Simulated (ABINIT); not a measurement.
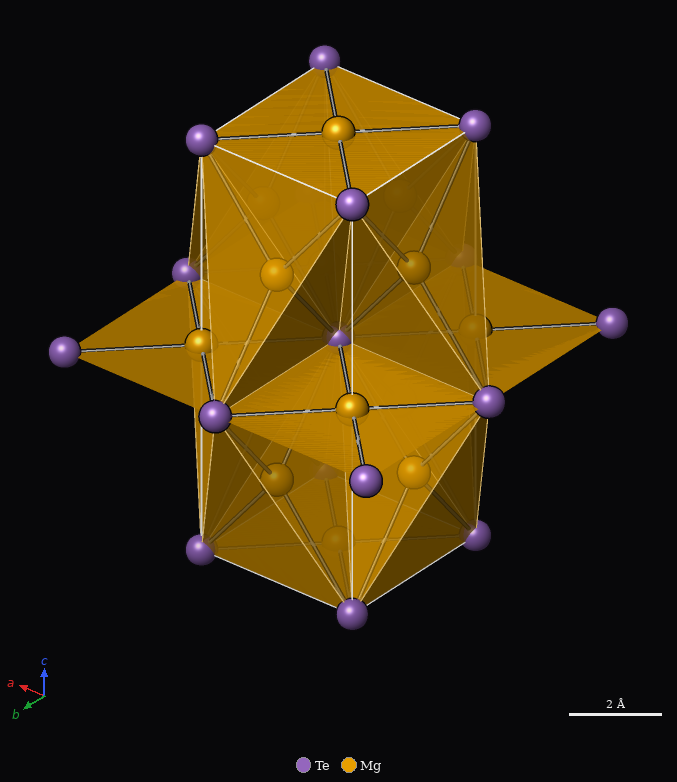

Fig. 1: The structure (polyhedral view of the cell 2 times as large as that of the calculation, set on its symmetry axes, seen at an oblique angle; polyhedra are completed across the faces of the cell). An atom can appear more than once, as a periodic image.

Run report: Mg3Te, positron calculation (part 1 of 2)

The run: positron calculation of Mg3Te (I4/mmm, 4 atoms in the cell). Method and program: Kohn-Sham DFT of a periodic cell, PBE, JTH PAW PBE v2.0, no spin polarisation (ABINIT 10.8.3).

The structure derives from a Materials Project entry.

### Input file
```
# Datasets
ndtset 2

# Pseudopotentials
pp_dirpath "./"
pseudos "Te.GGA_PBE-JTH.xml, Mg.GGA_PBE-JTH.xml"

# Structure
acell 3*1.0
rprim
    -4.0428044820     4.0428044820     9.9824555766
     4.0428044820    -4.0428044820     9.9824555766
     4.0428044820     4.0428044820    -9.9824555766
ntypat 2
znucl 52 12
natom 4
typat 1 2 2 2
xred
            0.0            0.0            0.0
            1/4            3/4            1/2
            3/4            1/4            1/2
            1/2            1/2            0.0

# Plane-wave basis
ecut 19.0
pawecutdg 38.0

# Exchange and correlation
ixc 11

# SCF cycle
nstep 80

# Output
iomode 3
prteig 0
prtebands 0
prtwf 0

# Dataset 1: electrons
kptopt1 1
ngkpt1 6 6 6
nshiftk1 1
shiftk1 0.0 0.0 0.0
nband1 22
occopt1 7
tsmear1 0.00367493
tolvrs1 1.0e-10
prtden1 1

# Dataset 2: positron in the electrons' density
positron2 1
ixcpositron2 31
getden2 1
kptopt2 0
nkpt2 1
kpt2 0.0 0.0 0.0
nband2 1
occopt2 2
occ2 1.0
posocc2 1.0
toldfe2 1.0e-7
nline2 10
nnsclo2 2
optforces2 0
optstress2 0
prtden2 0
```

Run on 1 thread of AMD EPYC (Zen 3), 32 GiB of memory available, shared host.

Launch command:
```bash
abinit run.abi > log 2>&1
```

### What the program printed
```
.Version 10.8.3 of ABINIT
 DATASET    1 : space group I4/m m m (#139); Bravais tI (body-center tetrag.)
================================================================================
 Values of the parameters that define the memory need for DATASET  1.
     intxc =       0    ionmov =       0      iscf =      17    lmnmax =       8
     lnmax =       4     mgfft =      48  mpssoang =       2    mqgrid =    3001
     natom =       4  nloc_mem =       2    nspden =       1   nspinor =       1
    nsppol =       1      nsym =      16    n1xccc =       1    ntypat =       2
    occopt =       7   xclevel =       2
       mpw =        2599          nfft =      110592          nkpt =          30
 PAW method is used; the additional fine FFT grid is defined by:
   mgfftf=        64    nfftf =    262144
================================================================================
================================================================================

 DATASET    2 : space group I4/m m m (#139); Bravais tI (body-center tetrag.)
================================================================================
 Values of the parameters that define the memory need for DATASET  2.
     intxc =       0    ionmov =       0      iscf =      17    lmnmax =       8
     lnmax =       4     mgfft =      48  mpssoang =       2    mqgrid =    3001
     natom =       4  nloc_mem =       2    nspden =       1   nspinor =       1
    nsppol =       1      nsym =      16    n1xccc =       1    ntypat =       2
    occopt =       2   xclevel =       2
       mpw =        1286          nfft =      110592          nkpt =           1
 PAW method is used; the additional fine FFT grid is defined by:
   mgfftf=        64    nfftf =    262144
================================================================================
================================================================================

--------------------------------------------------------------------------------
------------- Echo of variables that govern the present computation ------------
--------------------------------------------------------------------------------
 -outvars: echo values of preprocessed input variables --------
            acell      1.0000000000E+00  1.0000000000E+00  1.0000000000E+00 Bohr
              amu      1.27600000E+02  2.43050000E+01
             ecut      1.90000000E+01 Hartree
           getden1          0
           getden2          1
              ixc          11
      ixcpositron1          1
      ixcpositron2         31
           jdtset        1    2
           kptopt1          1
           kptopt2          0
         kptrlatt        6    0    0      0    6    0      0    0    6
          kptrlen1     4.85136538E+01
          kptrlen2     3.00000000E+01
            natom           4
            nband1         22
            nband2          1
           ndtset           2
            ngfft          48      48      48
          ngfftdg          64      64      64
             nkpt1         30
             nkpt2          1
            nline1          4
            nline2         10
           nnsclo1          0
           nnsclo2          2
            nstep          80
             nsym          16
           ntypat           2
           occopt1          7
           occopt2          2
        optforces1          2
        optforces2          0
        optstress1          1
        optstress2          0
        pawecutdg      3.80000000E+01 Hartree
         positron1          0
         positron2          1
           prtden1          1
           prtden2          0
        prtebands           0
           prteig           0
            prtwf           0
            rprim     -4.0428044820E+00  4.0428044820E+00  9.9824555766E+00
                       4.0428044820E+00 -4.0428044820E+00  9.9824555766E+00
                       4.0428044820E+00  4.0428044820E+00 -9.9824555766E+00
           shiftk1     0.00000000E+00  0.00000000E+00  0.00000000E+00
           shiftk2     5.00000000E-01  5.00000000E-01  5.00000000E-01
          spgroup         139
           toldfe1     0.00000000E+00 Hartree
           toldfe2     1.00000000E-07 Hartree
           tolvrs1     1.00000000E-10
           tolvrs2     0.00000000E+00
           tsmear1     3.67493000E-03 Hartree
           tsmear2     1.00000000E-02 Hartree
            typat      1  2  2  2
           useylm           1
           xangst      0.0000000000E+00  0.0000000000E+00  0.0000000000E+00
                       2.1393599986E+00  1.1624355288E-16  2.6412439982E+00
                      -2.3500188930E-16  2.1393599986E+00  2.6412439982E+00
                      -6.9945009555E-17  1.6254209621E-16  5.2824879964E+00
            xcart      0.0000000000E+00  0.0000000000E+00  0.0000000000E+00
                       4.0428044820E+00  2.1966847885E-16  4.9912277883E+00
                      -4.4408920985E-16  4.0428044820E+00  4.9912277883E+00
                      -1.3217691193E-16  3.0716004577E-16  9.9824555766E+00
             xred      0.0000000000E+00  0.0000000000E+00  0.0000000000E+00
                       2.5000000000E-01  7.5000000000E-01  5.0000000000E-01
                       7.5000000000E-01  2.5000000000E-01  5.0000000000E-01
                       5.0000000000E-01  5.0000000000E-01  2.1641305512E-17
            znucl       52.00000   12.00000

================================================================================

 chkinp: Checking input parameters for consistency, jdtset=   1.

 chkinp: Checking input parameters for consistency, jdtset=   2.

================================================================================
== DATASET  1 ==================================================================

--- !DatasetInfo
iteration_state: {dtset: 1, }
dimensions: {natom: 4, nkpt: 30, mband: 22, nsppol: 1, nspinor: 1, nspden: 1, mpw: 2599, }
cutoff_energies: {ecut:  19.0, pawecutdg:  38.0, }
electrons: {nelect:   3.60000000E+01, charge:   0.00000000E+00, occopt:   7.00000000E+00, tsmear:   3.67493000E-03, }
meta: {optdriver: 0, ionmov: 0, optcell: 0, iscf: 17, paral_kgb: 0, }
...

 Exchange-correlation functional for the present dataset will be:
  GGA: Perdew-Burke-Ernzerhof functional - ixc=11
  J.P.Perdew, K.Burke, M.Ernzerhof, PRL 77, 3865 (1996)

 Real(R)+Recip(G) space primitive vectors, cartesian coordinates (Bohr,Bohr^-1):
 R(1)= -4.0428045  4.0428045  9.9824556  G(1)=  0.0000000  0.1236765  0.0500879
 R(2)=  4.0428045 -4.0428045  9.9824556  G(2)=  0.1236765  0.0000000  0.0500879
 R(3)=  4.0428045  4.0428045 -9.9824556  G(3)=  0.1236765  0.1236765  0.0000000
 Unit cell volume ucvol=  6.5262372E+02 bohr^3
 Angles (23,13,12)=  1.38850222E+02  1.38850222E+02  5.96033082E+01 degrees

 Coarse grid specifications (used for wave-functions):

 getcut: wavevector=  0.0000  0.0000  0.0000  ngfft=  48  48  48
         ecut(hartree)=     19.000   => boxcut(ratio)=   2.12651

 Fine grid specifications (used for densities):

 getcut: wavevector=  0.0000  0.0000  0.0000  ngfft=  64  64  64
         ecut(hartree)=     38.000   => boxcut(ratio)=   2.00489

--- Pseudopotential description ------------------------------------------------
- pspini: atom type   1  psp file is ./Te.GGA_PBE-JTH.xml
 Pseudopotential format is: paw10
 basis_size (lnmax)=  4 (lmn_size=  8), orbitals=   0   0   1   1
 Spheres core radius: rc_sph= 2.31107438
 Shapefunction is SIN type: shapef(r)=[sin(pi*r/rshp)/(pi*r/rshp)]**2
 Radius for shape functions =  2.10488624
 Compensation charge density is not taken into account in XC energy/potential

- pspini: atom type   2  psp file is ./Mg.GGA_PBE-JTH.xml
 Pseudopotential format is: paw10
 basis_size (lnmax)=  4 (lmn_size=  8), orbitals=   0   0   1   1
 Spheres core radius: rc_sph= 1.90157919
 Shapefunction is SIN type: shapef(r)=[sin(pi*r/rshp)/(pi*r/rshp)]**2
 Radius for shape functions =  1.70710089
 Compensation charge density is not taken into account in XC energy/potential

   5.21871347E+03                                ecore*ucvol(ha*bohr**3)
--------------------------------------------------------------------------------

================================================================================

--- !BeginCycle
iteration_state: {dtset: 1, }
solver: {iscf: 17, nstep: 80, nline: 4, wfoptalg: 10, }
tolerances: {tolvrs: 1.00E-10, }
...

     iter   Etot(hartree)      deltaE(h)  residm     nres2
 ETOT  1  -197.68831303559    -1.977E+02 5.258E+00 1.816E+00
 ETOT  2  -199.07351148613    -1.385E+00 1.655E-02 9.690E-01
 ETOT  3  -199.07054999098     2.961E-03 5.516E-03 2.774E-01
 ETOT  4  -199.07035877424     1.912E-04 3.365E-03 1.557E-02
 ETOT  5  -199.07034081201     1.796E-05 1.113E-03 3.199E-03
 ETOT  6  -199.07032869444     1.212E-05 5.850E-04 1.489E-04
 ETOT  7  -199.07032864572     4.872E-08 1.243E-04 3.456E-05
 ETOT  8  -199.07032855499     9.073E-08 1.306E-04 9.877E-07
 ETOT  9  -199.07032855570    -7.059E-10 5.780E-05 2.048E-07
 ETOT 10  -199.07032855520     4.946E-10 7.677E-05 3.315E-08
 ETOT 11  -199.07032855511     9.459E-11 3.157E-05 2.322E-10
 ETOT 12  -199.07032855511    -2.757E-12 4.064E-05 4.200E-10
 ETOT 13  -199.07032855511     4.121E-12 1.612E-05 4.792E-12

 At SCF step   13       nres2   =  4.79E-12 < tolvrs=  1.00E-10 =>converged.

 Cartesian components of stress tensor (hartree/bohr^3)
  sigma(1 1)=  5.58835369E-06  sigma(3 2)=  0.00000000E+00
  sigma(2 2)=  5.58835369E-06  sigma(3 1)=  0.00000000E+00
  sigma(3 3)=  4.10929807E-06  sigma(2 1)=  0.00000000E+00

--- !ResultsGS
iteration_state: {dtset: 1, }
comment   : Summary of ground state results
lattice_vectors:
- [ -4.0428045,   4.0428045,   9.9824556, ]
- [  4.0428045,  -4.0428045,   9.9824556, ]
- [  4.0428045,   4.0428045,  -9.9824556, ]
lattice_lengths: [  11.50382,   11.50382,   11.50382, ]
lattice_angles: [138.850, 138.850,  59.603, ] # degrees, (23, 13, 12)
lattice_volume:   6.5262372E+02
convergence: {deltae:  4.121E-12, res2:  4.792E-12, residm:  1.612E-05, diffor: null, }
etotal    :  -1.99070329E+02
entropy   :   0.00000000E+00
fermie    :   4.30712555E-02
cartesian_stress_tensor: # hartree/bohr^3
- [  5.58835369E-06,   0.00000000E+00,   0.00000000E+00, ]
- [  0.00000000E+00,   5.58835369E-06,   0.00000000E+00, ]
- [  0.00000000E+00,   0.00000000E+00,   4.10929807E-06, ]
pressure_GPa:  -1.4991E-01
xred      :
- [  0.0000E+00,   0.0000E+00,   0.0000E+00, Te]
- [  2.5000E-01,   7.5000E-01,   5.0000E-01, Mg]
- [  7.5000E-01,   2.5000E-01,   5.0000E-01, Mg]
- [  5.0000E-01,   5.0000E-01,   2.1641E-17, Mg]
cartesian_forces: # hartree/bohr
- [ -1.70736254E-31,  -3.17081614E-31,   1.58049470E-31, ]
- [ -2.12200773E-30,  -3.17081614E-31,  -6.32197879E-31, ]
- [  2.46348023E-30,   9.51244843E-31,   3.16098939E-31, ]
- [ -1.70736254E-31,  -3.17081614E-31,   1.58049470E-31, ]
force_length_stats: {min:   3.93282663E-31, max:   2.65960902E-30, mean:   1.42073562E-30, }
...

 Integrated electronic density in atomic spheres:
 ------------------------------------------------
 Atom  Sphere_radius  Integrated_density
    1        2.31107          3.12859323
    2        1.90158          8.20993409
    3        1.90158          8.20993409
    4        1.90158          8.19638617

================================================================================

 ----iterations are completed or convergence reached----

 Mean square residual over all n,k,spin=   33.416E-09; max=  16.120E-06
 reduced coordinates (array xred) for    4 atoms
       0.000000000000      0.000000000000      0.000000000000
       0.250000000000      0.750000000000      0.500000000000
       0.750000000000      0.250000000000      0.500000000000
       0.500000000000      0.500000000000      0.000000000000
 rms dE/dt=  6.5607E-30; max dE/dt=  1.5777E-29; dE/dt below (all hartree)
    1       0.000000000000      0.000000000000      0.000000000000
    2       0.000000000000      0.000000000000      0.000000000000
    3       0.000000000000     -0.000000000000     -0.000000000000
    4       0.000000000000      0.000000000000      0.000000000000

 cartesian coordinates (angstrom) at end:
    1      0.00000000000000     0.00000000000000     0.00000000000000
    2      2.13935999855954     0.00000000000000     2.64124399820229
    3     -0.00000000000000     2.13935999855954     2.64124399820229
    4     -0.00000000000000     0.00000000000000     5.28248799640458

 cartesian forces (hartree/bohr) at end:
    1     -0.00000000000000    -0.00000000000000     0.00000000000000
    2     -0.00000000000000    -0.00000000000000    -0.00000000000000
    3      0.00000000000000     0.00000000000000     0.00000000000000
    4     -0.00000000000000    -0.00000000000000     0.00000000000000
 frms,max,avg= 1.0159558E-30 2.4634802E-30   0.000E+00  0.000E+00  0.000E+00 h/b
```

Cost: the ABINIT run behind this (4 atoms in its input) took 88 s on one thread of AMD EPYC 7R43 (Zen 3). The machine was shared with other jobs.
